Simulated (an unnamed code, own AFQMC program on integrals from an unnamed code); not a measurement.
**LiSe+ (triplet): quantum Monte Carlo beside coupled cluster, cc-pVDZ**

How near does AFQMC come to the top of the ladder for LiSe+ (triplet)?

Program: unnamed code, Gaussian basis, and an in-house AFQMC program on its integrals; all values are calculated. Level of theory: cc-pVDZ, frozen cores. These are calculated values, not measurements.

The runs, in order: Full CI; PBE (unrestricted); r2SCAN (unrestricted); PBE0 (unrestricted); B3LYP (unrestricted); wB97M-V (unrestricted); B2PLYP (unrestricted); CCSD(T) on UHF; Full CI; Full CI (quintet); CCSDT(Q) on UHF; CCSD(T) on UHF; CCSD(T) on UHF; PBE (unrestricted); r2SCAN (unrestricted); PBE0 (unrestricted); B3LYP (unrestricted); wB97M-V (unrestricted); B2PLYP (unrestricted); Phaseless AFQMC, single-determinant trial on UHF; Free-projection AFQMC, CISD trial on UHF; Free-projection AFQMC, CISD trial on UHF; Phaseless AFQMC, single-determinant trial on UHF.

1 further run of the same task is left out (it didn't finish).

## 1. What is computed

The geometry is a PBE0/def2-TZVP stationary point (not a proven minimum). No spin-orbit coupling is included. The filled d shell of Se may be among the frozen orbitals whatever the setting's name suggests; the logs give the count.

2 atoms, charge 1, spin multiplicity 3.

Atoms are counted from 1 here; the program's logs count them from 0.

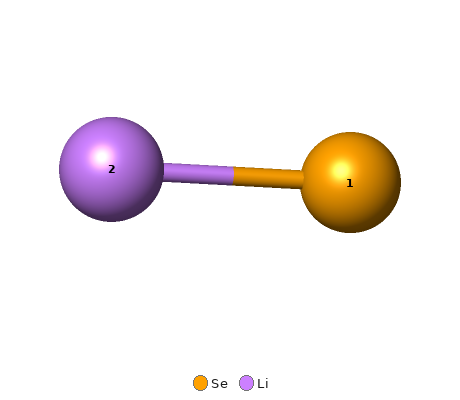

The geometry (selenium orange, lithium purple); atoms are numbered from 1 in the order of the file.

## 2. Full CI

The input, in.yaml:

```yaml
crystal:
  periodic: [false, false, false]
  atoms:
    - {symbol: Se, position_ang: [0.000000, 0.000000, 0.000000]}
    - {symbol: Li, position_ang: [0.000000, 0.000000, 2.568200]}
basis:
  gaussian: {orbitals: cc-pVDZ}
total_charge: 1
magnetization: {spin_polarized: false, initial_magnetization: 2}
correlation: {method: fci, electrons: outside_noble_gas}
```

Started as:

```
dft run in.yaml --threads 1 --pin off --events-out ev --progress --plain --max-ram 1843MiB
```

What it wrote:

```text
Functional definition: HF
  name "HF"
  cite "Fock, Z. Phys. 61, 126 (1930) doi:10.1007/BF01340294"
  parent pbe
  exchange = exact_x
  correlation = 0
759 factors; integrals over basis functions are off by at most 2.2e-7 eV
mean field evaluation 1: about -65499.1434 eV, gradient 9.5e0 eV
mean field evaluation 2: about -65499.1499 eV, gradient 9.5e0 eV
mean field evaluation 4: about -65499.4315 eV, gradient 4.7e-1 eV
mean field evaluation 8: about -65499.4330 eV, gradient 2.2e-4 eV
mean field evaluation 16: about -65498.6391 eV, gradient 2.9e-6 eV
mean field evaluation 32: about -65498.6391 eV, gradient 8.5e-5 eV
mean field -65499.43295493 eV, -2407.0597639836 hartree, gradient 2.7e-6 eV, S^2 2.000000; 7 other end points of the search recorded, 0 dependent functions left out
mean field evaluation 64: about -65498.8052 eV, gradient 6.6e-1 eV
determinant -65499.43295493 eV, -2407.0597639836 hartree, with singles and doubles -65501.96276853 eV, -2407.1527329183 hartree
determinant -65498.63914961 eV, -2407.0305921760 hartree, with singles and doubles -65501.17096098 eV, -2407.1236345276 hartree
15 core orbitals not correlated: weight in the atoms' cores, before any rotation towards them, 1.000 or more for the frozen orbitals, at most 0.000 for the correlated occupied ones
reference -65499.43295493 eV, -2407.0597639836 hartree; 4, 2 occupied and 22, 24 virtual orbitals, 759 factors
state -65502.01516760 eV, -2407.1546585488 hartree
Total energy: -65502.01516760 eV, -2407.1546585488 hartree
```

It took 12 s on 1 thread of Intel Xeon Platinum 8375C at 2.90GHz (Ice Lake), shared host; peak memory 0.27 GiB.

From the report: 1,689,344 determinants, symmetry A2.

## 3. PBE (unrestricted)

Changes to in.yaml since step 2:

```diff
@@ -8,3 +8,4 @@
 total_charge: 1
-magnetization: {spin_polarized: false, initial_magnetization: 2}
-correlation: {method: fci, electrons: outside_noble_gas}
+magnetization: {spin_polarized: true, initial_magnetization: 2}
+hamiltonian: {xc: {name: PBE}}
+output: {orbitals: {seedname: orbitals}}
```

Launched as before.

What it wrote:

```text
Functional definition: PBE
  name "PBE"
  cite "Perdew, Burke & Ernzerhof, Phys. Rev. Lett. 77, 3865 (1996) doi:10.1103/PhysRevLett.77.3865"
  parent pbe
  parameter kappa = 0.804
  parameter beta = 0.06672455060314922
  exchange = pbe_x(kappa = kappa, mu = beta*pi^2/3)
  correlation = pbe_c(beta = beta)
459 factors; integrals over basis functions are off by at most 3.4e-4 eV
mean field evaluation 1: about -65533.9478 eV, gradient 1.4e1 eV
mean field evaluation 2: about -65534.4238 eV, gradient 1.4e1 eV
mean field evaluation 4: about -65535.5577 eV, gradient 3.1e-1 eV
mean field evaluation 8: about -65535.5566 eV, gradient 5.6e-4 eV
mean field evaluation 16: about -65534.7625 eV, gradient 7.4e-2 eV
mean field evaluation 32: about -65535.4622 eV, gradient 8.6e-1 eV
mean field -65535.55656815 eV, -2408.3872822836 hartree, gradient 1.1e-5 eV, S^2 2.002540; 5 other end points of the search recorded, 0 dependent functions left out
reference -65535.55664635 eV, -2408.3872851576 hartree; 19, 17 occupied and 22, 24 virtual orbitals, 459 factors
Total energy: -65535.55664635 eV, -2408.3872851576 hartree
```

Wall time 1.9 s (1 thread of Intel Xeon Platinum 8375C at 2.90GHz (Ice Lake), shared host).

From the report: ⟨S²⟩ of the determinant 2.003 (pure triplet: 2.00).

## 4. r2SCAN (unrestricted)

Changes to in.yaml since step 3:

```diff
@@ -9,3 +9,2 @@
 magnetization: {spin_polarized: true, initial_magnetization: 2}
-hamiltonian: {xc: {name: PBE}}
-output: {orbitals: {seedname: orbitals}}
+hamiltonian: {xc: {name: r2SCAN}}
```

Same command.

What it wrote:

```text
Functional definition: r2SCAN
  name "r2SCAN"
  cite "Furness, Kaplan, Ning, Perdew & Sun, J. Phys. Chem. Lett. 11, 8208 (2020) doi:10.1021/acs.jpclett.0c02405"
  cite "Furness, Kaplan, Ning, Perdew & Sun, J. Phys. Chem. Lett. 11, 9248 (2020) doi:10.1021/acs.jpclett.0c03077"
  parent r2scan
  parameter k0 = 0.174
  parameter k1 = 0.065
  parameter a1 = 4.9479
  exchange = r2scan_x(k0 = k0, k1 = k1, a1 = a1)
  correlation = r2scan_c
459 factors; integrals over basis functions are off by at most 3.4e-4 eV
mean field evaluation 1: about -65544.3567 eV, gradient 1.3e1 eV
mean field evaluation 2: about -65545.1616 eV, gradient 1.0e1 eV
mean field evaluation 4: about -65545.6742 eV, gradient 1.5e-1 eV
mean field evaluation 8: about -65545.6725 eV, gradient 3.3e-3 eV
mean field evaluation 16: about -65544.7341 eV, gradient 4.2e0 eV
mean field -65545.67251270 eV, -2408.7590363890 hartree, gradient 2.3e-5 eV, S^2 2.004831; 4 other end points of the search recorded, 0 dependent functions left out
reference -65545.67254272 eV, -2408.7590374923 hartree; 19, 17 occupied and 22, 24 virtual orbitals, 459 factors
Total energy: -65545.67254272 eV, -2408.7590374923 hartree
```

Wall time 3.5 s (1 thread of Intel Xeon Platinum 8375C at 2.90GHz (Ice Lake), shared host).

From the report: ⟨S²⟩ of the determinant 2.005 (pure triplet: 2.00).

## 5. PBE0 (unrestricted)

Changes to in.yaml since step 4:

```diff
@@ -9,2 +9,3 @@
 magnetization: {spin_polarized: true, initial_magnetization: 2}
-hamiltonian: {xc: {name: r2SCAN}}
+hamiltonian: {xc: {name: PBE0}}
+output: {orbitals: {seedname: orbitals}}
```

The command is unchanged.

What it wrote:

```text
Functional definition: PBE0
  name "PBE0"
  cite "Adamo & Barone, J. Chem. Phys. 110, 6158 (1999) doi:10.1063/1.478522"
  cite "Perdew, Burke & Ernzerhof, Phys. Rev. Lett. 77, 3865 (1996) doi:10.1103/PhysRevLett.77.3865"
  parent pbe
  parameter a = 0.25
  parameter kappa = 0.804
  parameter beta = 0.06672455060314922
  exchange = (1 - a)*pbe_x(kappa = kappa, mu = beta*pi^2/3) + a*exact_x
  correlation = pbe_c(beta = beta)
459 factors; integrals over basis functions are off by at most 3.4e-4 eV
mean field evaluation 1: about -65536.7789 eV, gradient 1.2e1 eV
mean field evaluation 2: about -65537.5632 eV, gradient 8.2e0 eV
mean field evaluation 4: about -65537.8806 eV, gradient 3.2e-1 eV
mean field evaluation 8: about -65537.8876 eV, gradient 2.2e-3 eV
mean field evaluation 16: about -65537.8876 eV, gradient 2.7e-5 eV
mean field -65537.88761807 eV, -2408.4729467884 hartree, gradient 2.7e-5 eV, S^2 2.003486; 1 other end points of the search recorded, 0 dependent functions left out
reference -65537.88767133 eV, -2408.4729487455 hartree; 19, 17 occupied and 22, 24 virtual orbitals, 459 factors
Total energy: -65537.88767133 eV, -2408.4729487455 hartree
```

It took 1.4 s on 1 thread of Intel Xeon Platinum 8375C at 2.90GHz (Ice Lake), shared host.

From the report: ⟨S²⟩ of the determinant 2.003 (pure triplet: 2.00).

## 6. B3LYP (unrestricted)

Changes to in.yaml since step 5:

```diff
@@ -9,3 +9,2 @@
 magnetization: {spin_polarized: true, initial_magnetization: 2}
-hamiltonian: {xc: {name: PBE0}}
-output: {orbitals: {seedname: orbitals}}
+hamiltonian: {xc: {name: B3LYP}}
```

Launched as before.

What it wrote (excerpt; [...] marks lines left out):

```text
Functional definition: B3LYP
  name "B3LYP"
  cite "Stephens, Devlin, Chabalowski & Frisch, J. Phys. Chem. 98, 11623 (1994) doi:10.1021/j100096a001"
  cite "Becke, Phys. Rev. A 38, 3098 (1988) doi:10.1103/PhysRevA.38.3098"
  cite "Lee, Yang & Parr, Phys. Rev. B 37, 785 (1988) doi:10.1103/PhysRevB.37.785"
  cite "Vosko, Wilk & Nusair, Can. J. Phys. 58, 1200 (1980) doi:10.1139/p80-159"
[...]
459 factors; integrals over basis functions are off by at most 3.4e-4 eV
[...]
mean field -65547.25757304 eV, -2408.8172862823 hartree, gradient 4.3e-5 eV, S^2 2.002613; 1 other end points of the search recorded, 0 dependent functions left out
reference -65547.25786604 eV, -2408.8172970500 hartree; 19, 17 occupied and 22, 24 virtual orbitals, 459 factors
Total energy: -65547.25786604 eV, -2408.8172970500 hartree
```

Run time: 1.4 s. Hardware: 1 thread of Intel Xeon Platinum 8375C at 2.90GHz (Ice Lake), shared host.

From the report: ⟨S²⟩ of the determinant 2.003 (pure triplet: 2.00).

## 7. wB97M-V (unrestricted)

Changes to in.yaml since step 6:

```diff
@@ -9,2 +9,3 @@
 magnetization: {spin_polarized: true, initial_magnetization: 2}
-hamiltonian: {xc: {name: B3LYP}}
+hamiltonian: {xc: {name: wB97M-V}}
+output: {orbitals: {seedname: orbitals}}
```

Launched as before.

What it wrote (excerpt; [...] marks lines left out):

```text
Functional definition: wB97M-V
  name "wB97M-V"
  cite "Mardirossian & Head-Gordon, J. Chem. Phys. 144, 214110 (2016) doi:10.1063/1.4952647"
  cite "Becke, J. Chem. Phys. 107, 8554 (1997) doi:10.1063/1.475007"
  cite "Vydrov & Van Voorhis, J. Chem. Phys. 133, 244103 (2010) doi:10.1063/1.3521275"
  # Of w^i u^j: cxij and so on, Table III.
[...]
  gx(w, u) = 1 - cx + cx01*u + cx10*w
  gss(w, u) = css00 + css04*u^4 + css10*w + css20*w^2 + css43*w^4*u^3
  gos(w, u) = cos00 + cos10*w + (cos20 + cos21*u)*w^2 + (cos60 + cos61*u)*w^6
[...]
      + integral(e_c_pw_mod_opposite_spin*gos(b97_w_opposite, b97_u_opposite)) + vv10(b, c)
459 factors; integrals over basis functions are off by at most 3.4e-4 eV
152 factors; integrals over basis functions are off by at most 2.3e-5 eV
[...]
mean field -65542.43861643 eV, -2408.6401928933 hartree, gradient 1.7e-5 eV, S^2 2.002750; 1 other end points of the search recorded, 0 dependent functions left out
reference -65542.43869816 eV, -2408.6401958966 hartree; 19, 17 occupied and 22, 24 virtual orbitals, 459 factors
Total energy: -65542.43869816 eV, -2408.6401958966 hartree
```

It took 6.5 s on 1 thread of Intel Xeon Platinum 8375C at 2.90GHz (Ice Lake), shared host.

From the report: ⟨S²⟩ of the determinant 2.003 (pure triplet: 2.00).

## 8. B2PLYP (unrestricted)

Changes to in.yaml since step 7:

```diff
@@ -9,3 +9,3 @@
 magnetization: {spin_polarized: true, initial_magnetization: 2}
-hamiltonian: {xc: {name: wB97M-V}}
-output: {orbitals: {seedname: orbitals}}
+hamiltonian: {xc: {name: B2PLYP}}
+correlation: {electrons: outside_noble_gas}
```

The command is unchanged.

What it wrote (excerpt; [...] marks lines left out):

```text
Functional definition: B2PLYP
  name "B2PLYP"
  cite "Grimme, J. Chem. Phys. 124, 034108 (2006) doi:10.1063/1.2148954"
  cite "Becke, Phys. Rev. A 38, 3098 (1988) doi:10.1103/PhysRevA.38.3098"
  cite "Lee, Yang & Parr, Phys. Rev. B 37, 785 (1988) doi:10.1103/PhysRevB.37.785"
[...]
459 factors; integrals over basis functions are off by at most 3.4e-4 eV
[...]
mean field -65533.68000416 eV, -2408.3183198291 hartree, gradient 1.9e-6 eV, S^2 2.004528; 2 other end points of the search recorded, 0 dependent functions left out
15 core orbitals not correlated: weight in the atoms' cores, before any rotation towards them, 1.000 or more for the frozen orbitals, at most 0.000 for the correlated occupied ones
reference -65533.68017965 eV, -2408.3183262784 hartree; 4, 2 occupied and 22, 24 virtual orbitals, 459 factors
second order -2.46550988 eV of doubles, -0.00000000 eV of singles
Total energy: -65534.34586732 eV, -2408.3427898490 hartree
```

Run time: 1.7 s. Hardware: 1 thread of Intel Xeon Platinum 8375C at 2.90GHz (Ice Lake), shared host.

From the report: ⟨S²⟩ of the determinant 2.005 (pure triplet: 2.00).

## 9. CCSD(T) on UHF

Changes to in.yaml since step 8:

```diff
@@ -9,3 +9,2 @@
 magnetization: {spin_polarized: true, initial_magnetization: 2}
-hamiltonian: {xc: {name: B2PLYP}}
-correlation: {electrons: outside_noble_gas}
+correlation: {method: ccsd_t, electrons: outside_noble_gas, hamiltonian_folder: ham}
```

The command is unchanged.

What it wrote (excerpt; [...] marks lines left out):

```text
Functional definition: HF
  name "HF"
  cite "Fock, Z. Phys. 61, 126 (1930) doi:10.1007/BF01340294"
  parent pbe
[...]
459 factors; integrals over basis functions are off by at most 3.4e-4 eV
[...]
mean field -65499.54897950 eV, -2407.0640278077 hartree, gradient 6.3e-6 eV, S^2 2.009266; 8 other end points of the search recorded, 0 dependent functions left out
determinant -65499.54897950 eV, -2407.0640278077 hartree, with singles and doubles -65501.97258382 eV, -2407.1530936237 hartree
determinant -65498.73767760 eV, -2407.0342130127 hartree, with singles and doubles -65501.17915931 eV, -2407.1239358106 hartree
15 core orbitals not correlated: weight in the atoms' cores, before any rotation towards them, 1.000 or more for the frozen orbitals, at most 0.000 for the correlated occupied ones
reference -65499.54897950 eV, -2407.0640278077 hartree; 4, 2 occupied and 22, 24 virtual orbitals, 459 factors
second order -1.98576526 eV of doubles, -0.00000000 eV of singles
cycle   1  -2.42517732 eV  change   -4.2e-2 eV  update   1.1e-2
[...]
cycle   9  -2.42942603 eV  change   -1.8e-7 eV  update   4.1e-6
perturbative correction -0.03387305 eV, -0.0012448116 hartree
Total energy: -65502.01227858 eV, -2407.1545523792 hartree
```

Run time: 2 s. Hardware: 1 thread of Intel Xeon Platinum 8375C at 2.90GHz (Ice Lake), shared host.

From the report: ⟨S²⟩ of the determinant 2.009 (pure triplet: 2.00); correlation -2.4633 eV; T1 0.008; largest double amplitude 0.04.

This run also writes the integrals to the folder ham.

## 10. Full CI

The input, in.yaml:

```yaml
hamiltonian:
  integrals:
    folder: ../ham
correlation: {method: fci}
```

Same command.

What it wrote:

```text
Functional definition: HF
  name "HF"
  cite "Fock, Z. Phys. 61, 126 (1930) doi:10.1007/BF01340294"
  parent pbe
  exchange = exact_x
  correlation = 0
reference -65499.54897950 eV, -2407.0640278077 hartree; 4, 2 occupied and 22, 24 virtual orbitals, 459 factors
state -65502.02316267 eV, -2407.1549523622 hartree
Total energy: -65502.02316267 eV, -2407.1549523622 hartree
```

Wall time 70 s (1 thread of Intel Xeon Platinum 8375C at 2.90GHz (Ice Lake), shared host); peak memory 0.29 GiB.

From the report: 1,216,796 determinants.

## 11. Full CI (quintet)

The input, in.yaml:

```yaml
crystal:
  periodic: [false, false, false]
  atoms:
    - {symbol: Se, position_ang: [0.000000, 0.000000, 0.000000]}
    - {symbol: Li, position_ang: [0.000000, 0.000000, 2.568200]}
basis:
  gaussian: {orbitals: cc-pVDZ}
total_charge: 1
magnetization: {spin_polarized: false, initial_magnetization: 4}
correlation: {method: fci, electrons: outside_noble_gas}
```

Same command.

What it wrote:

```text
Functional definition: HF
  name "HF"
  cite "Fock, Z. Phys. 61, 126 (1930) doi:10.1007/BF01340294"
  parent pbe
  exchange = exact_x
  correlation = 0
760 factors; integrals over basis functions are off by at most 2.2e-7 eV
mean field evaluation 1: about -65493.5861 eV, gradient 5.8e0 eV
mean field evaluation 2: about -65493.5935 eV, gradient 5.8e0 eV
mean field evaluation 4: about -65493.9626 eV, gradient 3.6e-1 eV
mean field evaluation 8: about -65493.9643 eV, gradient 4.1e-3 eV
mean field evaluation 16: about -65493.3476 eV, gradient 2.3e0 eV
mean field -65493.96433449 eV, -2406.8587958891 hartree, gradient 1.8e-6 eV, S^2 6.000000; 2 other end points of the search recorded, 0 dependent functions left out
mean field evaluation 32: about -65493.8913 eV, gradient 1.1e0 eV
15 core orbitals not correlated: weight in the atoms' cores, before any rotation towards them, 1.000 or more for the frozen orbitals, at most 0.000 for the correlated occupied ones
reference -65493.96433449 eV, -2406.8587958891 hartree; 5, 1 occupied and 21, 25 virtual orbitals, 760 factors
state -65496.11662484 eV, -2406.9378911005 hartree
Total energy: -65496.11662484 eV, -2406.9378911005 hartree
```

It took 22 s on 1 thread of Intel Xeon Platinum 8375C at 2.90GHz (Ice Lake), shared host.

From the report: 429,776 determinants, symmetry A2.

## 12. CCSDT(Q) on UHF

Changes to in.yaml since step 11:

```diff
@@ -8,3 +8,3 @@
 total_charge: 1
-magnetization: {spin_polarized: false, initial_magnetization: 4}
-correlation: {method: fci, electrons: outside_noble_gas}
+magnetization: {spin_polarized: true, initial_magnetization: 2}
+correlation: {method: ccsdt_q, electrons: outside_noble_gas}
```

Same command.

What it wrote (excerpt; [...] marks lines left out):

```text
Functional definition: HF
  name "HF"
  cite "Fock, Z. Phys. 61, 126 (1930) doi:10.1007/BF01340294"
  parent pbe
[...]
759 factors; integrals over basis functions are off by at most 2.2e-7 eV
[...]
mean field -65499.54898719 eV, -2407.0640280902 hartree, gradient 6.4e-6 eV, S^2 2.009266; 7 other end points of the search recorded, 0 dependent functions left out
determinant -65499.54898719 eV, -2407.0640280902 hartree, with singles and doubles -65501.97259386 eV, -2407.1530939928 hartree
determinant -65498.73768403 eV, -2407.0342132492 hartree, with singles and doubles -65501.17916613 eV, -2407.1239360613 hartree
15 core orbitals not correlated: weight in the atoms' cores, before any rotation towards them, 1.000 or more for the frozen orbitals, at most 0.000 for the correlated occupied ones
reference -65499.54898719 eV, -2407.0640280902 hartree; 4, 2 occupied and 22, 24 virtual orbitals, 759 factors
second order -1.98576792 eV of doubles, -0.00000000 eV of singles
cycle   1  -2.32445939 eV  change   -3.4e-1 eV  update   4.3e-2
[...]
cycle  16  -2.47112953 eV  change    1.6e-9 eV  update   3.8e-7
perturbative correction -0.00249571 eV, -0.0000917157 hartree
Total energy: -65502.02261243 eV, -2407.1549321412 hartree
```

Run time: 4.1 s. Hardware: 1 thread of Intel Xeon Platinum 8375C at 2.90GHz (Ice Lake), shared host.

From the report: ⟨S²⟩ of the determinant 2.009 (pure triplet: 2.00); correlation -2.4736 eV; T1 0.009; largest double amplitude 0.04.

## 13. CCSD(T) on UHF

The input, in.yaml:

```yaml
crystal:
  periodic: [false, false, false]
  atoms:
    - {symbol: Se, position_ang: [0.000000, 0.000000, 0.000000]}
    - {symbol: Li, position_ang: [0.000000, 0.000000, 2.568200]}
basis:
  gaussian: {orbitals: def2-TZVPP}
total_charge: 1
magnetization: {spin_polarized: true, initial_magnetization: 2}
correlation: {method: ccsd_t, electrons: outside_noble_gas}
```

The command is unchanged.

What it wrote (excerpt; [...] marks lines left out):

```text
Functional definition: HF
  name "HF"
  cite "Fock, Z. Phys. 61, 126 (1930) doi:10.1007/BF01340294"
  parent pbe
[...]
470 factors; integrals over basis functions are off by at most 1.0e-3 eV
[...]
mean field -65500.37852885 eV, -2407.0945131841 hartree, gradient 3.0e-6 eV, S^2 2.011834; 7 other end points of the search recorded, 0 dependent functions left out
determinant -65500.37852885 eV, -2407.0945131841 hartree, with singles and doubles -65503.60928324 eV, -2407.2132412180 hartree
determinant -65499.60597785 eV, -2407.0661224585 hartree, with singles and doubles -65502.87664333 eV, -2407.1863171978 hartree
15 core orbitals not correlated: weight in the atoms' cores, before any rotation towards them, 1.000 or more for the frozen orbitals, at most 0.000 for the correlated occupied ones
reference -65500.37852885 eV, -2407.0945131841 hartree; 4, 2 occupied and 48, 50 virtual orbitals, 470 factors
second order -2.70660638 eV of doubles, -0.00000000 eV of singles
cycle   1  -3.21752885 eV  change   -1.2e-1 eV  update   1.0e-2
[...]
cycle   9  -3.22310210 eV  change   -7.2e-7 eV  update   3.1e-6
perturbative correction -0.10070240 eV, -0.0037007451 hartree
Total energy: -65503.70233335 eV, -2407.2166607466 hartree
```

Run time: 3.4 s. Hardware: 1 thread of Intel Xeon Platinum 8375C at 2.90GHz (Ice Lake), shared host.

From the report: ⟨S²⟩ of the determinant 2.012 (pure triplet: 2.00); correlation -3.3238 eV; T1 0.009; largest double amplitude 0.04.

## 14. CCSD(T) on UHF

Changes to in.yaml since step 13:

```diff
@@ -6,3 +6,3 @@
 basis:
-  gaussian: {orbitals: def2-TZVPP}
+  gaussian: {orbitals: "def2-QZVPP.json"}
 total_charge: 1
```

Same command.

What it wrote (excerpt; [...] marks lines left out):

```text
Functional definition: HF
  name "HF"
  cite "Fock, Z. Phys. 61, 126 (1930) doi:10.1007/BF01340294"
  parent pbe
[...]
789 factors; integrals over basis functions are off by at most 7.8e-4 eV
[...]
mean field -65501.68896950 eV, -2407.1426709895 hartree, gradient 2.5e-6 eV, S^2 2.012671; 10 other end points of the search recorded, 0 dependent functions left out
determinant -65501.68896950 eV, -2407.1426709895 hartree, with singles and doubles -65505.21462580 eV, -2407.2722364691 hartree
determinant -65500.93327275 eV, -2407.1148996464 hartree, with singles and doubles -65504.49378987 eV, -2407.2457462371 hartree
15 core orbitals not correlated: weight in the atoms' cores, before any rotation towards them, 1.000 or more for the frozen orbitals, at most 0.000 for the correlated occupied ones
reference -65501.68896950 eV, -2407.1426709895 hartree; 4, 2 occupied and 105, 107 virtual orbitals, 789 factors
second order -2.98568456 eV of doubles, -0.00000000 eV of singles
cycle   1  -3.45923345 eV  change   -3.1e-1 eV  update   1.4e-2
[...]
cycle   9  -3.46644481 eV  change    1.1e-6 eV  update   3.7e-6
perturbative correction -0.12277077 eV, -0.0045117427 hartree
Total energy: -65505.27818508 eV, -2407.2745722295 hartree
```

Wall time 17 s (1 thread of Intel Xeon Platinum 8375C at 2.90GHz (Ice Lake), shared host); peak memory 0.67 GiB.

From the report: ⟨S²⟩ of the determinant 2.013 (pure triplet: 2.00); correlation -3.5892 eV; T1 0.009; largest double amplitude 0.04.

(Continued in part 2 of 2.)
